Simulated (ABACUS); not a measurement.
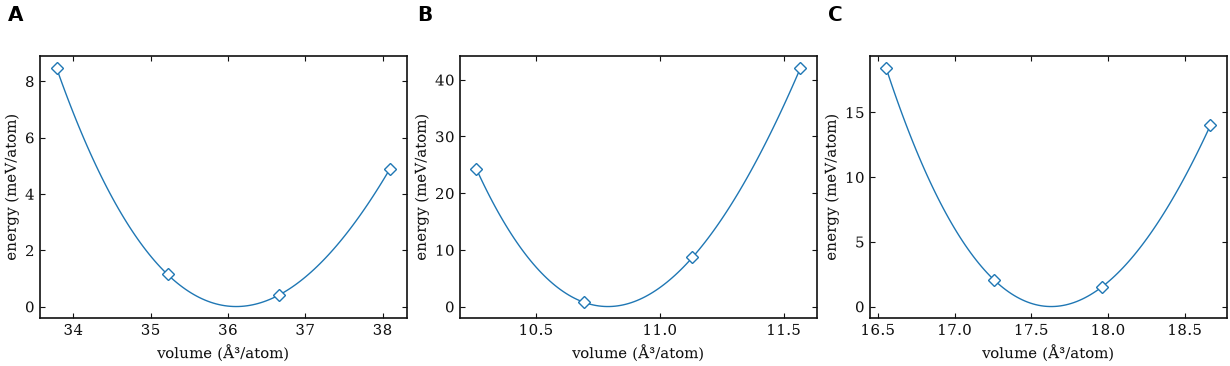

Each panel shows the energy against volume for one of these solids: HfO₂, P4_2/nmc (No. 137); KBr, Fm-3m (No. 225); MgS, Fm-3m (No. 225).

Calculation (ABACUS 3.10.1): DFT in plane waves or numerical atomic orbitals with pseudopotentials, no spin polarisation; energies at scaled volumes of the given cell, shape and fractions fixed, counted from the fit's minimum, third-order Birch-Murnaghan fit. Level: r2SCAN.

Question: Which panel belongs to which solid?

Answer: A is KBr (energy from 0.40 meV/atom to 8.47 meV/atom, V0 36.1 Å³/atom, B0 15.9 GPa); B is HfO₂ (energy from 0.73 meV/atom to 42.08 meV/atom, V0 10.79 Å³/atom, B0 272 GPa); C is MgS (energy from 1.54 meV/atom to 18.42 meV/atom, V0 17.63 Å³/atom, B0 80.9 GPa).

For HfO₂, limits of the calculation: shape and atomic fractions are frozen while scaling, which makes layered, chain and framework solids too stiff.

Cost: 14 of the runs behind this (r2SCAN equation of state; inputs of 2 to 6 atoms) needed 18 s to 1.8 min of wall time each (median 29 s), on 4 MPI ranks of Intel Xeon Platinum 8259CL (Skylake/Cascade Lake) or Intel Xeon Platinum 8375C (Ice Lake). The hosts were shared with other jobs.
